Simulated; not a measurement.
# Cost against accuracy in the optics of LiPS3, part 2 of 2

Aim: to see which settings the spectrum of LiPS3 depends on, and what each costs.

DFT, r2SCAN, plane-wave PAW, default files, scalar-relativistic, independent-particle optical response without local fields.

So far. Step 6 (Scissors of 1.6 eV): ε∞ goes from 5.53 to 4.61, the least direct gap goes from 2.56 to 4.16 eV, the onset goes from 2.58 to 4.16 eV and the main peak goes from 7.97 to 9.57 eV, at about the same cost.

## Step 7: Scissors of 2 eV

The input, input.yaml:

```yaml
crystal:
  lattice:
    - [5.5578, -3.5035, 0.0]
    - [5.5578, 3.5035, 0.0]
    - [-3.7957895619, 0.0, 5.3074392707]
  atoms:
    - { symbol: S, position: [0.6808, 0.6808, 0.0615] }
    - { symbol: S, position: [0.3192, 0.3192, 0.9385] }
    - { symbol: S, position: [0.8022, 0.8022, 0.6739] }
    - { symbol: S, position: [0.1978, 0.1978, 0.3261] }
    - { symbol: S, position: [0.7788, 0.2212, 0.5] }
    - { symbol: S, position: [0.2212, 0.7788, 0.5] }
    - { symbol: P, position: [0.8461, 0.8461, 0.4194] }
    - { symbol: P, position: [0.1539, 0.1539, 0.5806] }
    - { symbol: Li, position: [0.2407, 0.7593, 0.0] }
    - { symbol: Li, position: [0.7593, 0.2407, 0.0] }
kpoints:
  mp_grid: { grid: [5, 5, 5] }
scf:
  occupations: { method: fixed }
hamiltonian:
  xc: r2scan
  pseudopotentials: { kind: paw }
output:
  optics:
    e_range: [0, 14]
    de: 0.05
    sigma: 0.1
    scissors: 2.0
    nscf_kmesh: { grid: [4, 4, 4] }
    bands: { spectra_wanted_up_to: 14 }
```

Command:

```
$ dft run input.yaml --threads 4 --pin off --max-ram 8192MiB --backend cpu --events-out ev --progress --plain --runs-dir out
```

Numbers of over 12 decimals in the logs are rounded to 6 here.

Log:

```text
[...]
Crystal: 10 atoms, lattice volume = 206.690 Å³
Basis set: ecut = 500 eV, 5225 PW (Γ), exchange–correlation on 192×192×192 points (64 copies of the dense FFT grid, shifted against one another)
Bands: 36, of which v1, the nominal top of the filled ones, is band 26 counted from 1 (25 counted from 0)
[...]
k-points: 39 of 125
[...]
SCF 1 converged in 10 iterations: F = -7370.253874 eV  dr2 = 3.06e-12
[...]
SCF converged after 10 iterations
Free energy (F): -7370.253874 eV
[...]
Fermi energy:    3.560509 eV
[...]
(head of the table of spectra)
# eps_inf(xx yy zz) = 4.793884 3.988390 4.553540
# eps_inf_bands = all
# eps_inf_summed_bands(xx yy zz) = 4.769186 3.962556 4.528945
# eps_inf_completed(xx yy zz) = 4.793884 3.988390 4.553540
# k_sum = mesh_cells
# eps2_relative_error = 0.0018
# eps_inf_relative_error = 0.0043
# f_sum_n_eff(xx yy zz) = 41.946852 41.623233 42.003721 of n_electrons = 52.000000
# f_sum_n_eff_momentum_only(xx yy zz) = 48.921008 48.485459 49.078130
# n_bands = 75
# n_bands_set_by = photon_energy
# valid_up_to_ev = 20.108329
# evaluated_top_ev = 68.400000
# all_electron_strengths = true
# band_completion = completed
# lanczos_steps = 7
# wanted_up_to_ev = 14.000000
# change_inside_cells = 0.0001 (estimated)
```

Wall time 2.9 min (4 threads of Intel Xeon at 2.50GHz (Skylake/Cascade Lake), shared host); peak memory 2.3 GiB; 11 min of CPU time.

Numbers from this step:

* electronic dielectric constant ε∞, mean over x, y and z (by symmetry where fewer were run): 4.445
* absorption onset, first axis (α over 10⁴ cm⁻¹, or the direct gap if that lies higher): 4.560 eV
* main peak of Im epsilon, first axis: 9.974 eV
* least direct gap on the mesh: 4.560 eV
* spectra valid up to: 20.11 eV

The Im ε, E ∥ x has structure finer than the step of the table below, so its rows give means over 1 eV, whole bins alone (the curve runs from 0 to 14 eV). Peaks (eV: height): base run 3.6: 7.55, 8.0: 14.9; scissors of 2 eV 5.7: 7.55, 9.9: 14.9.

The runs together, line E ∥ x. Table of Im ε, E ∥ x by photon energy; means over each step:

```tsv
photon energy (eV)	base run	scissors of 2 eV
2	8.3e-4	0
3	2.25	0
4	5.94	8.3e-4
5	5.49	2.25
6	4.00	5.94
7	5.52	5.49
8	10.8	4.00
9	5.58	5.52
10	4.24	10.8
11	2.88	5.58
12	1.72	4.24
13	1.17	2.88
```

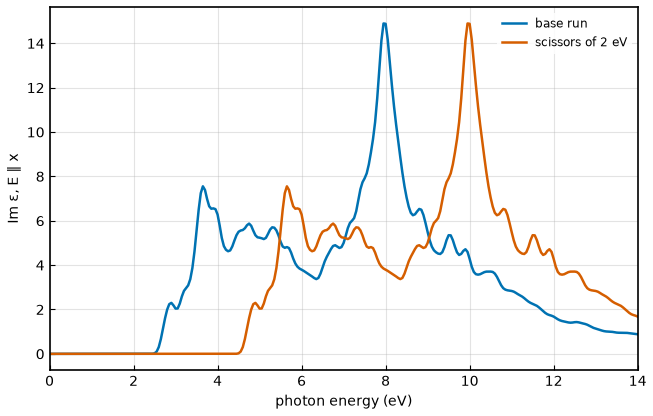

Im ε, E ∥ x against photon energy.

ε∞ goes from 5.53 to 4.45, the least direct gap goes from 2.56 to 4.56 eV, the onset goes from 2.58 to 4.56 eV and the main peak goes from 7.97 to 9.97 eV, at about the same cost.

## Step 8: The ladder

Times are for 4 threads of Intel Xeon at 2.50GHz (Skylake/Cascade Lake), shared host. The runs compared:

```tsv
no.	run	least direct gap on the mesh (eV)	absorption onset, first axis (α over 10⁴ cm⁻¹, or the direct gap if that lies higher) (eV)	electronic dielectric constant ε∞, mean over x, y and z (by symmetry where fewer were run)	main peak of Im epsilon, first axis (eV)	time	memory (GiB)
1	spectrum	2.560	2.581	5.530	7.974	3.2 min	2.4
2	scissors of 0.4 eV	2.960	2.973	5.253	8.374	3.1 min	2.4
3	scissors of 0.8 eV	3.360	3.367	5.013	8.774	3 min	2.3
4	scissors of 1.2 eV	3.760	3.762	4.802	9.174	2.9 min	2.4
5	scissors of 1.6 eV	4.160	4.160	4.614	9.574	2.8 min	2.4
6	scissors of 2 eV	4.560	4.560	4.445	9.974	2.9 min	2.3
```

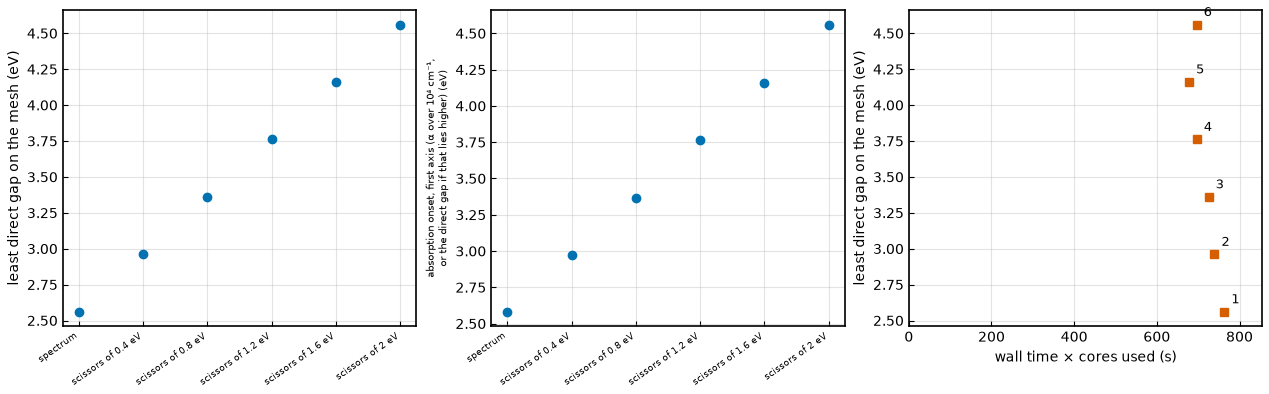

The series as plots; the last panel sets the first result against cost, with the runs numbered as in the table.

## Step 9: Results

```json
{
  "electronic dielectric constant ε∞, mean over x, y and z (by symmetry where fewer were run) (independent particles)": "5.53",
  "absorption onset, first axis (α over 10⁴ cm⁻¹, or the direct gap if that lies higher)": "2.58 eV",
  "main peak of Im epsilon, first axis": "7.97 eV",
  "photocurrent from vertical transitions in a film 500 nm thick on a perfect mirror (two passes), AM1.5G, no front reflection, all carriers collected": "5.24 mA/cm²"
}
```

ε∞ moves most in “scissors of 2 eV” (-20 %), “scissors of 1.6 eV” (-17 %) and “scissors of 1.2 eV” (-13 %). The absorption coefficient passes 10⁴ cm⁻¹ at 2.58 eV, inside the visible range. Across the runs of step 8 the least direct gap on the mesh runs from 2.56 eV (spectrum) to 4.56 eV (scissors of 2 eV). Excitons and phonon-assisted transitions are missing, and so are local fields; r2SCAN gaps are as a rule too small, which pulls the onset down and ε∞ up. In the base run ε includes the program's bounded estimate of what the bands above those summed add.

[Logs are printed without paths, hosts, clocks, repeated set-up lines and the standing remarks that a program may print on its own settings, such as how far it seeks lower states.]

[Hosts, paths, dates, database ids (printed as entryN), source tags and the programs' standing remarks are cut or masked in the printed files.]
